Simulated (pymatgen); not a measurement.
# Solving a cubic structure from its powder pattern

A compound of gallium and phosphorus in the ratio 1 : 1, with a density of 4.13 g/cm³, gives this powder pattern with Cu Kα radiation (1.5418 Å). What is its structure?

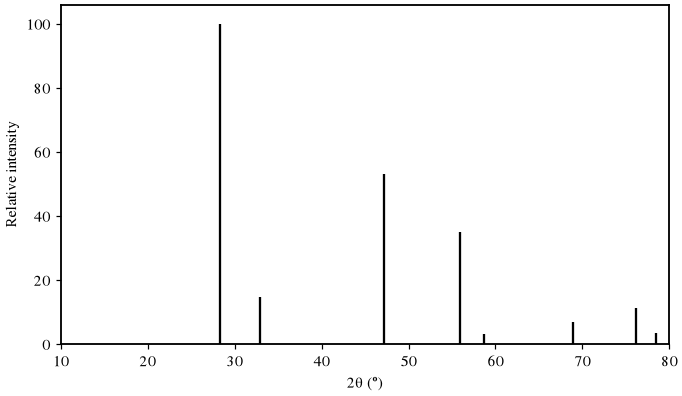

## Solution

1. With Cu Kα radiation (1.5418 Å) the first seven lines stand at 2θ = 28.36°, 32.86°, 47.16°, 55.95°, 58.68°, 68.91° and 76.12°. Their sin² θ stand to each other as 3, 4, 8, 11, 12, 16 and 19, sums of three squares. Only lines with all indices odd or all even occur, so the lattice is face-centred cubic, with a = 5.451 Å.
2. A formula unit weighs 100.7 g/mol. With the density of 4.13 g/cm³ the cell holds ρa³N_A/M = 4.00 of them, so four.
3. Four gallium atoms on a face-centred lattice leave two likely places for the four phosphorus atoms: halfway along the edges (rock salt) or at a quarter of the cell's diagonals (zinc blende). In rock salt the two kinds scatter in phase for (200) and in opposite phase for (111); in zinc blende it is (200) that they weaken. Counting electrons, (200) should have about 4.5 times the intensity of (111) in rock salt and 0.12 times in zinc blende. The pattern shows 0.15, so it is zinc blende.

GaP has the zinc blende structure, space group F4̄3m, a = 5.450 Å. Each atom has four neighbours of the other kind at √3a/4 = 2.36 Å. (The pattern is a simulation.)

The run (pymatgen, X-ray powder pattern, GaP) took 3.3 s on 1 thread of Arm Neoverse N1, shared host.
